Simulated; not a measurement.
## Run report: CH3BrFInO, single-point calculation

- system: CH3BrFInO, SMILES C[O][In]([F])[Br]
- method: RKS PBE-QIDH/def2-mTZVP

The geometry comes from this level: PBE0-D4/def2-TZVP.

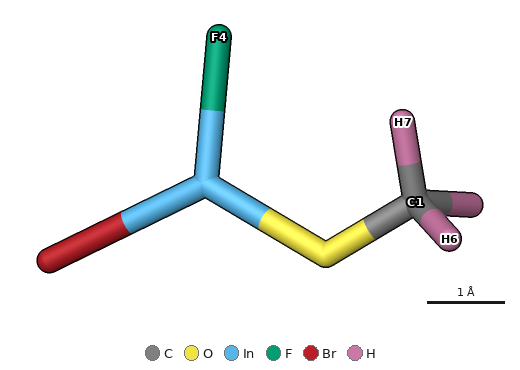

**Figure 1.** The structure (stick view, seen at a tilt; atoms are numbered from 1 in the order of the input). Sticks mark near contacts. Bond lengths as drawn: Br–In 2.42 Å, C–H 1.09 to 1.10 Å, C–O 1.41 Å, F–In 1.94 Å and In–O 1.96 Å.

Key numbers:

| quantity | value |
| --- | --- |
| outcome | converged |
| total energy | −81042.1266 eV |
| mean-field energy | −81033.1094 eV |
| SCF solution under orbital rotations | stable |
| hardware | 4 threads of Arm Neoverse V1, 23 GiB of memory available, shared host |
| wall time | 3.4 s (CPU time 13 s) |
| peak memory | 0.36 GiB |

Input:
```yaml
crystal:
  periodic: [false, false, false]
  atoms:
    - {symbol: C, position_ang: [-0.321314, -0.556007, 1.234415]}
    - {symbol: O, position_ang: [-0.173285, 0.680862, 0.565205]}
    - {symbol: In, position_ang: [0.330596, 0.759293, -1.323076]}
    - {symbol: F, position_ang: [0.751846, -0.973711, -2.092797]}
    - {symbol: Br, position_ang: [0.508937, 2.746694, -2.690751]}
    - {symbol: H, position_ang: [0.038320, -0.433313, 2.260693]}
    - {symbol: H, position_ang: [0.241332, -1.374946, 0.772937]}
    - {symbol: H, position_ang: [-1.376451, -0.848873, 1.273375]}
basis:
  gaussian: {orbitals: def2-mTZVP}
hamiltonian: {xc: {name: PBE-QIDH}, pseudopotentials: {relativity: none}}
```

Launched with:
```bash
dft run in.yaml --threads 4 --pin off --events-out ev --progress --plain --max-ram 10444MiB
```

Log:
```
Functional definition: PBE-QIDH
  name "PBE-QIDH"
  cite "Brémond, Sancho-García, Pérez-Jiménez & Adamo, J. Chem. Phys. 141, 031101 (2014) doi:10.1063/1.4890314"
  cite "Perdew, Burke & Ernzerhof, Phys. Rev. Lett. 77, 3865 (1996) doi:10.1103/PhysRevLett.77.3865"
  parameter a = 3^(-1/3)
  parameter c = 1/3
  exchange = (1 - a)*pbe_x + a*exact_x
  correlation = (1 - c)*pbe_c + c*(mp2_os + mp2_ss)
1398 factors; integrals over basis functions are off by at most 1.0e-3 eV
mean field evaluation 1: about -81027.7820 eV, gradient 5.4e1 eV
mean field evaluation 2: about -81027.8492 eV, gradient 5.4e1 eV
mean field evaluation 4: about -81033.0652 eV, gradient 4.3e0 eV
mean field evaluation 8: about -81033.1088 eV, gradient 5.3e-1 eV
mean field evaluation 16: about -81033.1094 eV, gradient 2.7e-4 eV
mean field -81033.10935361 eV, -2977.9118425310 hartree, gradient 8.8e-6 eV, S^2 0.000000; 0 other end points of the search recorded, 0 dependent functions left out
16 core orbitals not correlated: weight in the atoms' cores, before any rotation towards them, 1.000 or more for the frozen orbitals, at most 0.000 for the correlated occupied ones
reference -81033.10937080 eV, -2977.9118431626 hartree; 25, 25 occupied and 102, 102 virtual orbitals, 1398 factors
second order -27.05183699 eV of doubles, -0.00000000 eV of singles
Total energy: -81042.12664980 eV, -2978.2432220536 hartree
```
